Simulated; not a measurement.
# HfH4S4: a spread of methods and bases

Aim: run HfH4S4 under a spread of inputs, and see what each costs and gives.

Computed with an electronic-structure code, Gaussian basis. Level: the settings change from run to run.

**1. The geometry**

The geometry comes from an earlier relaxation with PBE0-D4 in a triple-zeta def2 set; it is a stationary point, not always the lowest conformer. Hf takes a core potential in def2 sets; no spin-orbit term is included.

SMILES `[SH][Hf]([SH])([SH])[SH]`, 9 atoms, charge 0, spin multiplicity 1.

Atoms are counted from 1 here; the program's logs count them from 0.

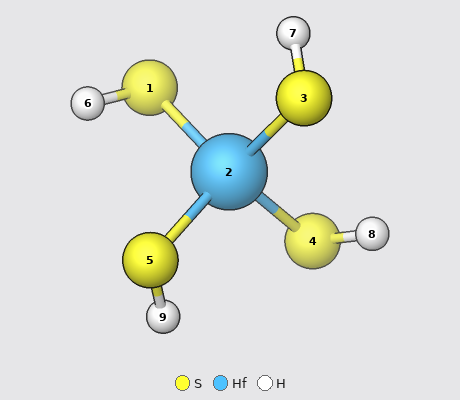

The structure; sulfur yellow, hafnium blue, hydrogen white; atoms are numbered from 1 in the order of the file.

**2. wB97X/def2-SVP**

Options: atoms shaken by 0.03 Å.

in.yaml

```yaml
crystal:
  periodic: [false, false, false]
  atoms:
    - {symbol: S, position_ang: [-0.447898, 0.876402, -2.177490]}
    - {symbol: Hf, position_ang: [-0.005236, 0.015744, 0.014383]}
    - {symbol: S, position_ang: [2.362884, -0.390803, 0.319230]}
    - {symbol: S, position_ang: [-1.207159, -2.121551, 0.086644]}
    - {symbol: S, position_ang: [-0.731077, 1.496440, 1.800142]}
    - {symbol: H, position_ang: [-0.568225, 2.246979, -1.620690]}
    - {symbol: H, position_ang: [2.565789, -0.249010, -0.998607]}
    - {symbol: H, position_ang: [-0.094763, -2.700453, 0.739949]}
    - {symbol: H, position_ang: [-1.830225, 0.768019, 1.884677]}
basis:
  gaussian: {orbitals: def2-SVP}
hamiltonian: {xc: {name: wB97X}}
output: {forces: true}
```

Run with:

```sh
dft run in.yaml --threads 2 --pin off --events-out ev --progress --plain --max-ram 22528MiB --backend cpu
```

The program printed:

```text
Functional definition: wB97X
  name "wB97X"
  cite "Chai & Head-Gordon, J. Chem. Phys. 128, 084106 (2008) doi:10.1063/1.2834918"
  cite "Becke, J. Chem. Phys. 107, 8554 (1997) doi:10.1063/1.475007"
  parameter omega = 0.3/bohr
  parameter cx = 0.157706
  parameter cx1 = 0.726479
  parameter cx2 = 1.04760
  parameter cx3 = -5.70635
  parameter cx4 = 13.2794
  parameter css1 = -4.33879
  parameter css2 = 18.2308
  parameter css3 = -31.7430
  parameter css4 = 17.2901
  parameter cos1 = 2.37031
  parameter cos2 = -11.3995
  parameter cos3 = 6.58405
  parameter cos4 = -3.78132
  # The coefficients of nought are those of the uniform gas.
  exchange = spin_sum(e_x_unif_sr(omega)*poly(b97_u_x, 1 - cx, cx1, cx2, cx3, cx4)) + cx*exact_x_sr(omega)
      + exact_x_lr(omega)
  correlation = spin_sum(e_c_pw_same_spin*poly(b97_u_same, 1, css1, css2, css3, css4))
      + integral(e_c_pw_opposite_spin*poly(b97_u_opposite, 1, cos1, cos2, cos3, cos4))
1172 factors; integrals over basis functions are off by at most 1.3e-3 eV
370 factors; integrals over basis functions are off by at most 1.1e-5 eV
mean field evaluation 1: about -44701.9058 eV, gradient 2.9e1 eV
mean field evaluation 2: about -44701.8910 eV, gradient 3.4e1 eV
mean field evaluation 4: about -44704.9004 eV, gradient 1.2e0 eV
mean field evaluation 8: about -44704.9598 eV, gradient 3.7e-2 eV
mean field evaluation 16: about -44704.9598 eV, gradient 3.0e-5 eV
mean field -44704.95984051 eV, -1642.8769720285 hartree, gradient 3.0e-5 eV, S^2 0.000000; 0 other end points of the search recorded, 0 dependent functions left out
the calculation of the forces begins
reference -44704.95977748 eV, -1642.8769697123 hartree; 40, 40 occupied and 84, 84 virtual orbitals, 1172 factors
Total energy: -44704.95977748 eV, -1642.8769697123 hartree
Atom 0 at    -0.447898     0.876402    -2.177490 Å, force    -0.284444     2.619086     0.572483 eV/Å
Atom 1 at    -0.005236     0.015744     0.014383 Å, force    -0.120202    -0.552765     0.362248 eV/Å
Atom 2 at     2.362884    -0.390803     0.319230 Å, force     0.044543     0.015139     0.223177 eV/Å
Atom 3 at    -1.207159    -2.121551     0.086644 Å, force     1.316694    -0.296484     0.711000 eV/Å
Atom 4 at    -0.731077     1.496440     1.800142 Å, force     0.682964     0.460405    -0.114488 eV/Å
Atom 5 at    -0.568225     2.246979    -1.620690 Å, force     0.216971    -2.361861    -0.971462 eV/Å
Atom 6 at     2.565789    -0.249010    -0.998607 Å, force     0.110355    -0.001952    -0.270764 eV/Å
Atom 7 at    -0.094763    -2.700453     0.739949 Å, force    -1.167864     0.549106    -0.660153 eV/Å
Atom 8 at    -1.830225     0.768019     1.884677 Å, force    -0.799017    -0.430675     0.147957 eV/Å
Dipole moment:     0.016837     0.084527    -0.045633 e Å
```

It took 8.5 s on 2 threads of AMD EPYC 7R13, shared host.

Largest force 2.696 eV/Å, dipole 0.47 D.

**3. r2SCAN0/def2-SVP**

in.yaml

```yaml
crystal:
  periodic: [false, false, false]
  atoms:
    - {symbol: S, position_ang: [-0.452012, 0.945200, -2.188788]}
    - {symbol: Hf, position_ang: [0.000618, -0.000104, -0.000419]}
    - {symbol: S, position_ang: [2.382934, -0.314806, 0.335770]}
    - {symbol: S, position_ang: [-1.177883, -2.119184, 0.089805]}
    - {symbol: S, position_ang: [-0.751315, 1.488422, 1.762043]}
    - {symbol: H, position_ang: [-0.584375, 2.173858, -1.649474]}
    - {symbol: H, position_ang: [2.596864, -0.246771, -0.993735]}
    - {symbol: H, position_ang: [-0.136821, -2.690715, 0.728178]}
    - {symbol: H, position_ang: [-1.878010, 0.764112, 1.916629]}
basis:
  gaussian: {orbitals: def2-SVP}
hamiltonian: {xc: {name: r2SCAN0}}
output: {forces: true}
```

Same command.

The program printed:

```text
Functional definition: r2SCAN0
  name "r2SCAN0"
  cite "Bursch, Neugebauer, Ehlert & Grimme, J. Chem. Phys. 156, 134105 (2022) doi:10.1063/5.0086040"
  cite "Furness, Kaplan, Ning, Perdew & Sun, J. Phys. Chem. Lett. 11, 8208 (2020) doi:10.1021/acs.jpclett.0c02405"
  cite "Furness, Kaplan, Ning, Perdew & Sun, J. Phys. Chem. Lett. 11, 9248 (2020) doi:10.1021/acs.jpclett.0c03077"
  parent r2scan
  parameter a = 0.25
  parameter k0 = 0.174
  parameter k1 = 0.065
  parameter a1 = 4.9479
  exchange = (1 - a)*r2scan_x(k0 = k0, k1 = k1, a1 = a1) + a*exact_x
  correlation = r2scan_c
1172 factors; integrals over basis functions are off by at most 1.3e-3 eV
mean field evaluation 1: about -44699.5859 eV, gradient 2.4e1 eV
mean field evaluation 2: about -44696.5854 eV, gradient 4.2e1 eV
mean field evaluation 4: about -44701.2660 eV, gradient 1.2e0 eV
mean field evaluation 8: about -44701.3560 eV, gradient 6.9e-2 eV
mean field evaluation 16: about -44701.3561 eV, gradient 4.8e-5 eV
mean field -44701.35605774 eV, -1642.7445354546 hartree, gradient 4.8e-5 eV, S^2 0.000000; 0 other end points of the search recorded, 0 dependent functions left out
the calculation of the forces begins
reference -44701.35607859 eV, -1642.7445362208 hartree; 40, 40 occupied and 84, 84 virtual orbitals, 1172 factors
Total energy: -44701.35607859 eV, -1642.7445362208 hartree
Atom 0 at    -0.452012     0.945200    -2.188788 Å, force     0.010782     0.004154    -0.025560 eV/Å
Atom 1 at     0.000618    -0.000104    -0.000419 Å, force     0.000340     0.000112     0.000098 eV/Å
Atom 2 at     2.382934    -0.314806     0.335770 Å, force     0.019266    -0.017755     0.009677 eV/Å
Atom 3 at    -1.177883    -2.119184     0.089805 Å, force    -0.022889    -0.012840     0.010009 eV/Å
Atom 4 at    -0.751315     1.488422     1.762043 Å, force    -0.007375     0.026655     0.005801 eV/Å
Atom 5 at    -0.584375     2.173858    -1.649474 Å, force    -0.009283     0.058050    -0.012911 eV/Å
Atom 6 at     2.596864    -0.246771    -0.993735 Å, force     0.042232    -0.004234    -0.042924 eV/Å
Atom 7 at    -0.136821    -2.690715     0.728178 Å, force     0.019340    -0.050941     0.025876 eV/Å
Atom 8 at    -1.878010     0.764112     1.916629 Å, force    -0.052412    -0.003200     0.029933 eV/Å
Dipole moment:    -0.000350     0.000242     0.000199 e Å
```

It took 6 s on 2 threads of AMD EPYC 7R13, shared host.

Largest force 0.060 eV/Å, dipole 0.00 D.

**4. B2GP-PLYP/x2c-TZVPPall**

Options: multiplicity 3, atoms shaken by 0.15 Å, a point charge of -1.00 e beside it, relativity set to scalar.

in.yaml

```yaml
crystal:
  periodic: [false, false, false]
  atoms:
    - {symbol: S, position_ang: [-0.393110, 0.790319, -2.299392]}
    - {symbol: Hf, position_ang: [0.073655, 0.073110, -0.474252]}
    - {symbol: S, position_ang: [2.005215, -0.695948, 0.233356]}
    - {symbol: S, position_ang: [-1.177175, -2.002367, -0.032044]}
    - {symbol: S, position_ang: [-0.880750, 1.171592, 1.829164]}
    - {symbol: H, position_ang: [-0.759407, 2.152784, -1.642996]}
    - {symbol: H, position_ang: [2.353863, -0.515527, -1.037467]}
    - {symbol: H, position_ang: [-0.436224, -2.818840, 0.544539]}
    - {symbol: H, position_ang: [-2.015112, 0.755350, 1.947093]}
basis:
  gaussian: {orbitals: x2c-TZVPPall, point_charges: [{charge: -1.00, position_ang: [5.489, -0.238, 0.832]}]}
magnetization: {spin_polarized: true, initial_magnetization: 2}
hamiltonian: {xc: {name: B2GP-PLYP}, pseudopotentials: {relativity: scalar}}
output: {forces: true}
```

Run with:

```sh
dft run in.yaml --threads 2 --pin off --events-out ev --progress --plain --max-ram 22528MiB --backend cuda --devices 0, --max-vram 18GiB
```

The program printed:

```text
Functional definition: B2GP-PLYP
  name "B2GP-PLYP"
  cite "Karton, Tarnopolsky, Lamère, Schatz & Martin, J. Phys. Chem. A 112, 12868 (2008) doi:10.1021/jp801805p"
  cite "Becke, Phys. Rev. A 38, 3098 (1988) doi:10.1103/PhysRevA.38.3098"
  cite "Lee, Yang & Parr, Phys. Rev. B 37, 785 (1988) doi:10.1103/PhysRevB.37.785"
  parameter a = 0.65
  parameter c = 0.36
  exchange = (1 - a)*b88_x + a*exact_x
  correlation = (1 - c)*lyp_c + c*(mp2_os + mp2_ss)
2125 factors; integrals over basis functions are off by at most 8.7e-4 eV
mean field evaluation 1: about -453797.3713 eV, gradient 2.5e1 eV
mean field evaluation 2: about -453797.7073 eV, gradient 2.4e1 eV
mean field evaluation 4: about -453801.1054 eV, gradient 6.8e0 eV
mean field evaluation 8: about -453801.5913 eV, gradient 2.0e0 eV
mean field evaluation 16: about -453801.8499 eV, gradient 1.4e0 eV
mean field evaluation 32: about -453802.1611 eV, gradient 1.3e0 eV
mean field evaluation 64: about -453801.6717 eV, gradient 1.9e0 eV
mean field -453802.18433326 eV, -16676.9226760791 hartree, gradient 1.9e-6 eV, S^2 2.021297; 8 other end points of the search recorded, 0 dependent functions left out
43 core orbitals not correlated: weight in the atoms' cores, before any rotation towards them, 1.000 or more for the frozen orbitals, at most 0.000 for the correlated occupied ones
reference -453802.18448832 eV, -16676.9226817773 hartree; 28, 26 occupied and 250, 252 virtual orbitals, 2125 factors
second order -38.76964712 eV of doubles, -0.00000000 eV of singles
the calculation of the forces begins
Total energy: -453816.14156128 eV, -16677.4355947483 hartree
Relativity: scalar
Atom 0 at    -0.393110     0.790319    -2.299392 Å, force    -2.102794     3.466362    -9.562568 eV/Å
Atom 1 at     0.073655     0.073110    -0.474252 Å, force    -1.385780    -1.356797     8.145304 eV/Å
Atom 2 at     2.005215    -0.695948     0.233356 Å, force     3.715566    -1.044060     0.967740 eV/Å
Atom 3 at    -1.177175    -2.002367    -0.032044 Å, force    -2.912138     1.747041    -1.171282 eV/Å
Atom 4 at    -0.880750     1.171592     1.829164 Å, force     4.195957     1.062876    -0.181518 eV/Å
Atom 5 at    -0.759407     2.152784    -1.642996 Å, force     0.449764    -0.695580     0.381221 eV/Å
Atom 6 at     2.353863    -0.515527    -1.037467 Å, force     0.587148     0.049636    -0.363163 eV/Å
Atom 7 at    -0.436224    -2.818840     0.544539 Å, force     2.089147    -1.739446     1.494090 eV/Å
Atom 8 at    -2.015112     0.755350     1.947093 Å, force    -4.496582    -1.483901     0.345094 eV/Å
Dipole moment:     0.520413     0.168313     0.664308 e Å
```

Run time: 44 s. Hardware: 1 × H100 (card shared with other runs) with 2 threads of AMD EPYC 7R13, shared host; peak host memory 2.6 GiB.

Largest force 10.387 eV/Å, dipole 4.13 D, ⟨S²⟩ 2.021.

(Part 1 of 2 ends here.)
